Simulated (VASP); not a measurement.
# Absorption of RbCdF3 from time-dependent hybrids, part 3 of 5

Wanted: excitation energies of RbCdF3 by functional. The cell has space group Pm-3m, a computed entry that need not be the common form of this compound. The start is a computed cell from the Materials Project.

VASP 6.6.1, plane waves and PAW; the level of theory is named at each step.

So far, lowest excitation (eV): step 5 (casida equation on LDA, time-dependent LDA, Casida form) 4.46; step 6 (random-phase approximation on LDA, RPA spectrum on LDA) 4.46.

### 9. Empty bands, functional PBE0

Level of this step: PBE0; plane waves and PAW (Cd, Rb_sv, F) (VASP).

ALGO = Exact diagonalises the converged Hamiltonian in one step, and LOPTICS writes the k-derivatives of the orbitals (WAVEDER), which give the transition dipoles.

File INCAR:

```
SYSTEM = RbCdF3
PREC = Accurate
ENCUT = 420
ISMEAR = 0
SIGMA = 0.01
LREAL = .FALSE.
LHFCALC = .TRUE.
AEXX = 0.25
GGA = PE
LASPH = .TRUE.
NBANDS = 40
PRECFOCK = Fast
ALGO = Exact
NELM = 1
LWAVE = .TRUE.
LCHARG = .FALSE.
LOPTICS = .TRUE.
NEDOS = 1000
CSHIFT = 0.1
```

File POSCAR:

```
RbCdF3
1.0
    4.4249807300      0.0000000000      0.0000000000
    0.0000000000      4.4249807300      0.0000000000
    0.0000000000      0.0000000000      4.4249807300
Cd Rb F
1 1 3
Direct
    0.5000000000      0.5000000000      0.5000000000
    0.0000000000      0.0000000000      0.0000000000
    0.0000000000      0.5000000000      0.5000000000
    0.5000000000      0.0000000000      0.5000000000
    0.5000000000      0.5000000000      0.0000000000
```

File KPOINTS:

```
Automatic mesh
0
Gamma
4 4 4
0 0 0
```

PAW data sets: Cd, Rb_sv and F (PBE family, release 64).

The WAVECAR or CHGCAR of an earlier step is read.

Command:

```console
$ mpirun -np 4 vasp_std
```

What it wrote:

```text
[banner, memory and clock lines left out]
running    4 mpi-ranks, on    1 nodes
[...]
LDA part: xc-table for (Slater+PW92), standard interpolation
 found WAVECAR, reading the header
  number of bands has changed, file:    27 present:    40
  trying to continue reading WAVECAR, but it might fail
 POSCAR, INCAR and KPOINTS ok, starting setup
[...]
reading WAVECAR
 random initialization beyond band           27
 the WAVECAR file was read successfully
 initial charge from wavefunction
 entering main loop
       N       E                     dE             d eps       ncg     rms          rms(c)
DIA:   1    -0.257633111652E+02   -0.25763E+02    0.00000E+00     0   0.000E+00
   1 F= -.25763311E+02 E0= -.25763311E+02  d E =-.719929E-17
 writing wavefunctions
 optical routines
 imaginary and real dielectric function
 recalculating local potential from charge density
 direction            1
 direction            2
 direction            3
```

Run time: 41 min. Hardware: 4 MPI ranks of AMD EPYC 7R43, shared host; peak memory 1.6 GiB; 2.6 h of CPU time.

From OUTCAR (step 9):

```text
 POSITION                                       TOTAL-FORCE (eV/Angst)
 -----------------------------------------------------------------------------------
      2.21249      2.21249      2.21249         0.000000      0.000000      0.000000
      0.00000      0.00000      0.00000         0.000000      0.000000      0.000000
      0.00000      2.21249      2.21249         0.000000      0.000000      0.000000
      2.21249      0.00000      2.21249         0.000000      0.000000      0.000000
      2.21249      2.21249      0.00000         0.000000      0.000000      0.000000
 -----------------------------------------------------------------------------------
    total drift:                                0.000000     -0.000000      0.000000

  FREE ENERGIE OF THE ION-ELECTRON SYSTEM (eV)
  ---------------------------------------------------
  free  energy   TOTEN  =       -25.7633111652 eV

  energy  without entropy=      -25.7633111652  energy(sigma->0) =      -25.76331117

[... 2 parts as in an earlier step ...]

[... 1 further part left out ...]
[key lines of the parts left out:]
E-fermi :  -3.2018
```

### 10. Casida equation on PBE0

This step: time-dependent PBE0, Casida form; plane waves and PAW (Cd, Rb_sv, F) (VASP 6.6.1).

The Casida equation, in the Tamm-Dancoff approximation (ANTIRES = 0), couples the pairs by a local exchange-correlation kernel and by exact exchange, which attracts electron and hole.

File INCAR:

```
SYSTEM = RbCdF3
PREC = Accurate
ENCUT = 420
ISMEAR = 0
SIGMA = 0.01
LREAL = .FALSE.
LHFCALC = .TRUE.
AEXX = 0.25
GGA = PE
LASPH = .TRUE.
NBANDS = 40
PRECFOCK = Fast
ALGO = TDHF
NBANDSO = 6
NBANDSV = 4
OMEGAMAX = 25
NEDOS = 1000
CSHIFT = 0.1
LWAVE = .FALSE.
LCHARG = .FALSE.
ANTIRES = 0
LFXC = .TRUE.
LADDER = .TRUE.
```

POSCAR is that of step 9.

KPOINTS is that of step 9.

The run starts from files that an earlier step left in the folder.

Command:

```console
$ mpirun -np 4 vasp_std
```

What it wrote:

```text
[banner, memory and clock lines left out]
 POSCAR found type information on POSCAR CdRbF
 POSCAR found :  3 types and       5 ions
|                                                                             |
|           W    W    AA    RRRRR   N    N  II  N    N   GGGG   !!!           |
|           W    W   A  A   R    R  NN   N  II  NN   N  G    G  !!!           |
|           W    W  A    A  R    R  N N  N  II  N N  N  G       !!!           |
|           W WW W  AAAAAA  RRRRR   N  N N  II  N  N N  G  GGG   !            |
|           WW  WW  A    A  R   R   N   NN  II  N   NN  G    G                |
|           W    W  A    A  R    R  N    N  II  N    N   GGGG   !!!           |
|                                                                             |
|     The default for ENCUTGWSOFT is different in this version of VASP.       |
|     please manually set ENCUTGWSOFT =280 in the INCAR file.                 |
|                                                                             |

 LDA part: xc-table for (Slater+PW92), standard interpolation
 found WAVECAR, reading the header
 POSCAR, INCAR and KPOINTS ok, starting setup
 FFT: planning ... GRIDC
 FFT: planning ... GRID_SOFT
 FFT: planning ... GRID
 reading WAVECAR
 the WAVECAR file was read successfully
 initial charge from wavefunction
 available memory per node:    169.10 GB, setting MAXMEM to    173158

 The Fermi energy was updated, please check that it is located mid-gap
 values below the HOMO (VB) or above the LUMO (CB) will cause erroneous energies
 E-fermi :  -0.2822

 the WAVEDER file was read successfully
 responsefunction array rank=     936
 LDA part: xc-table for (Slater+PW92), standard interpolation

 Doing            0  frequencies on each core in blocks of            0
 parallelization over k-points
 Using distributed matrix
 Using distributed eigensolver
 allocating two-electron 4 orbital integral table    6    4    6    4
 BSE setting up matrix
 available memory per node:    169.04 GB, setting MAXMEM to    173092
 Calculate matrix elements of the BSE Hamiltonian:
 Workload is divided into blocks of two-electron 4 orbital integrals computed in
  parallel.
 Each block/integral has dimensions  of (   6,   4,   6,   4) orbitals
 Total number of blocks/integrals:                 2080
 Number of spins:                                     1
 Number of kpoints:                                  64
 Spin channel:                                        1
  Number of blocks of unoccupied bands:               1
  Number of blocks of occupied bands:                 1
 Number of rows/columns of blocks:                   64

                                                        Time (sec)
               Integrals                 Ranks       Real         CPU
  [         1 -        256/      2080]     4         1.05        0.00
  [       257 -        512/      2080]     4         2.08        0.00
  [       513 -        768/      2080]     4         3.15        0.00
  [       769 -       1024/      2080]     4         4.51        0.00
  [      1025 -       1280/      2080]     4         5.94        0.00
  [      1281 -       1536/      2080]     4         7.28        0.00
  [      1537 -       1792/      2080]     4         8.84        0.00
  [      1793 -       2048/      2080]     4        10.22        0.00
  [      2049 -       2080/      2080]     4        10.55        0.00

[... 3 parts as in an earlier step ...]
```

Elapsed: 14 s, on 4 MPI ranks; peak memory 0.68 GiB; 52 s of CPU time.

Parts of OUTCAR (step 10):

```text
   NELECT =      42.0000    total number of electrons

 E-fermi :  -0.2822

[... 8 parts as in an earlier step ...]

[... 2 further parts left out ...]
```

This step gave:

```
lowest excitation                     : 7.073 eV
direct gap less the lowest excitation : 0.6130 eV
```

The imaginary dielectric function has structure finer than the step of the table below, so its rows give means over 2 eV, whole bins alone (the curve runs from 0 to 25 eV). Peaks (eV: height): xx 7.1: 1.12, 7.9: 3.71, 8.8: 1.74, 9.8: 0.986, 11.5: 0.964; zz 7.1: 1.11, 7.9: 3.72, 8.8: 1.74, 9.8: 0.952, 11.5: 0.951.

From 6 filled and 4 empty bands alone, without any pair above OMEGAMAX = 25 eV, so strength is missing wherever others contribute; lines are broadened by CSHIFT, which also makes the tail under the first line. Imaginary dielectric function against photon energy; means over each step:

```
photon energy (eV)       xx       zz
                 2  0.00188  0.00185
                 4  0.00585  0.00581
                 6   0.0711   0.0704
                 8     1.01     1.00
                10    0.546    0.543
                12    0.561    0.555
                14    0.105   0.0840
                16  0.00574  0.00538
                18  0.00245  0.00236
                20  0.00141  0.00136
                22   9.2e-4   8.9e-4
                24   6.3e-4   6.2e-4
```

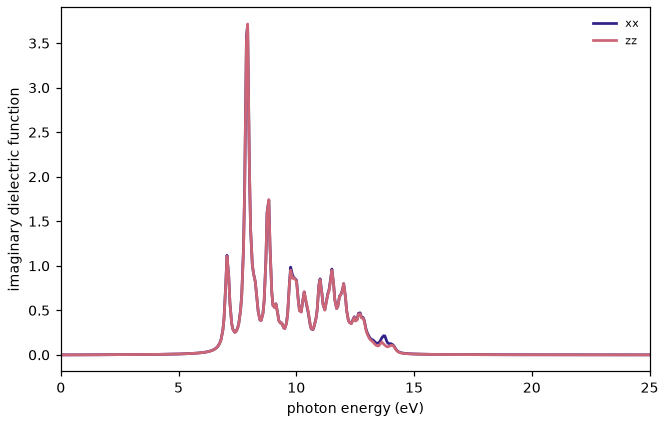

Imaginary dielectric function, plotted against photon energy.

Some of the lowest 40 states alone, with states under 2.5 meV apart joined, scaled to the strongest line shown. Lines of the exciton spectrum (strongest = 100):

```
position (eV)  lines merged  oscillator strength
        7.073             3                   29
        7.278             3                  0.0
        7.912             3                  100
        8.068             3                  0.0
        8.077             3                  0.0
        8.086             3                  0.0
        8.132             2                  0.0
        8.165             3                  5.8
        8.168             3                  0.0
        8.216             1                  0.0
        8.257             3                  0.0
```

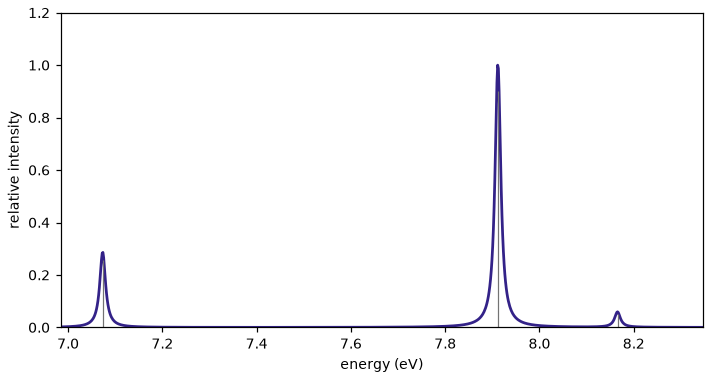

The exciton spectrum, broadened with Lorentzians of width 0.015 eV; bars mark the lines.

The lowest excitation lies at 7.073 eV, -613 meV against the direct gap of these orbitals. No second mesh in this session tests these energies, peaks and heights, and most of the distance from the gap can be the mesh's own exchange term.

### 11. Random-phase approximation on PBE0

This step: RPA spectrum on PBE0; plane waves and PAW (Cd, Rb_sv, F) (VASP 6.6.1).

With the exchange-correlation kernel off, only the local fields remain: the random-phase approximation.

Edit INCAR of step 10 so:

```diff
@@ -21,3 +21,3 @@
 ANTIRES = 0
-LFXC = .TRUE.
-LADDER = .TRUE.
+LFXC = .FALSE.
+LADDER = .FALSE.
```

POSCAR is that of step 10.

KPOINTS is that of step 10.

Command:

```console
$ mpirun -np 4 vasp_std
```

What it wrote:

```text
[banner, memory and clock lines left out]
 LDA part: xc-table for (Slater+PW92), standard interpolation
 found WAVECAR, reading the header
 POSCAR, INCAR and KPOINTS ok, starting setup
 FFT: planning ... GRIDC
 FFT: planning ... GRID_SOFT
 FFT: planning ... GRID
 reading WAVECAR
 the WAVECAR file was read successfully
 initial charge from wavefunction
 available memory per node:    168.50 GB, setting MAXMEM to    172543

 Doing            0  frequencies on each core in blocks of            0
 parallelization over k-points
 Using distributed matrix
 Using distributed eigensolver
 allocating two-electron 4 orbital integral table    6    4    6    4
 BSE setting up matrix
 available memory per node:    168.45 GB, setting MAXMEM to    172488
 Calculate matrix elements of the BSE Hamiltonian:
 Workload is divided into blocks of two-electron 4 orbital integrals computed in
  parallel.
 Each block/integral has dimensions  of (   6,   4,   6,   4) orbitals
 Total number of blocks/integrals:                 2080
 Number of spins:                                     1
 Number of kpoints:                                  64
 Spin channel:                                        1
  Number of blocks of unoccupied bands:               1
  Number of blocks of occupied bands:                 1
 Number of rows/columns of blocks:                   64

                                                        Time (sec)
               Integrals                 Ranks       Real         CPU
  [         1 -        256/      2080]     4         0.90        0.00
  [       257 -        512/      2080]     4         1.94        0.00
  [       513 -        768/      2080]     4         3.06        0.00
  [       769 -       1024/      2080]     4         3.92        0.00
  [      1025 -       1280/      2080]     4         4.63        0.00
  [      1281 -       1536/      2080]     4         5.30        0.00
  [      1537 -       1792/      2080]     4         5.95        0.00
  [      1793 -       2048/      2080]     4         6.61        0.00
  [      2049 -       2080/      2080]     4         6.76        0.00

[... 6 parts as in an earlier step ...]
```

The job ended after 10 s (4 MPI ranks; peak memory 0.66 GiB).

OUTCAR, selected parts (step 11):

```text
   NELECT =      42.0000    total number of electrons

 E-fermi :  -0.2822

[... 8 parts as in an earlier step ...]

[... 2 further parts left out ...]
```

Numbers from this step:

| Item | Value |
| --- | --- |
| lowest excitation | 7.690 eV |

The imaginary dielectric function has structure finer than the step of the table below, so its rows give means over 1 eV, whole bins alone (the curve runs from 0 to 25 eV). Peaks (eV: height): xx 7.7: 0.331, 8.8: 1.75, 9.5: 1.81, 10.6: 1.09, 11.0: 1.16, 12.8: 0.854, 13.6: 1.13; zz 7.7: 0.331, 8.8: 1.76, 9.5: 1.81, 10.6: 1.09, 11.0: 1.16, 12.8: 0.854, 13.6: 1.11.

From 6 filled and 4 empty bands alone, without any pair above OMEGAMAX = 25 eV, so strength is missing wherever others contribute; lines are broadened by CSHIFT, which also makes the tail under the first line. Table of imaginary dielectric function by photon energy; means over each step:

```
photon energy (eV)       xx       zz
                 1   5.0e-4   5.0e-4
                 2  0.00107  0.00106
                 3  0.00178  0.00178
                 4  0.00282  0.00282
                 5  0.00456  0.00455
                 6  0.00822  0.00820
                 7   0.0272   0.0272
                 8    0.149    0.149
                 9    0.871    0.872
                10    0.670    0.668
                11    0.799    0.799
                12    0.558    0.558
                13    0.778    0.778
                14    0.620    0.561
                15   0.0952   0.0863
                16   0.0129   0.0121
                17  0.00654  0.00625
                18  0.00410  0.00396
                19  0.00286  0.00277
                20  0.00211  0.00205
                21  0.00162  0.00157
                22  0.00129  0.00125
                23  0.00104  0.00101
                24   8.5e-4   8.4e-4
```

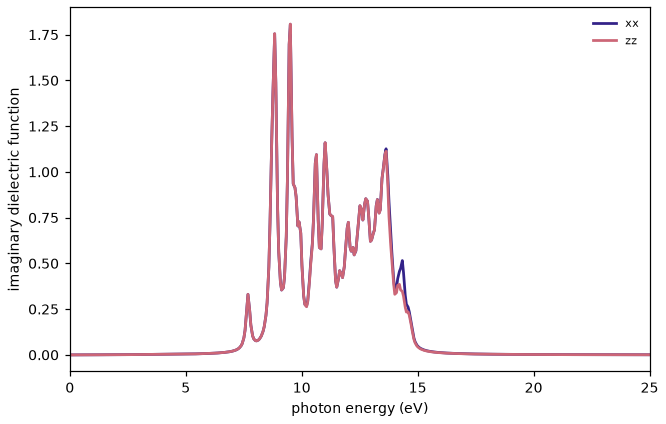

Imaginary dielectric function, plotted against photon energy.

The lowest excitation lies at 7.690 eV, +4 meV against the direct gap of these orbitals. No second mesh in this session tests these energies, peaks and heights.

[end of part 3 of 5]

[Lines on the potential files, build, host, timing and source positions are cut from VASP's logs without a mark.]

[Logs are printed without paths, hosts, clocks, repeated set-up lines and the standing remarks that a program may print on its own settings, such as how far it seeks lower states.]

[Hosts, paths, dates, database ids (printed as entryN), source tags and the programs' standing remarks are cut or masked in the printed files.]

[Pressures printed for these runs are not shown converged in the cutoff: they can be off by several GPa and have the wrong sign.]

[In band tables of VASP the shares of atoms and orbitals are scaled to a sum of 1 inside the atoms' spheres.]
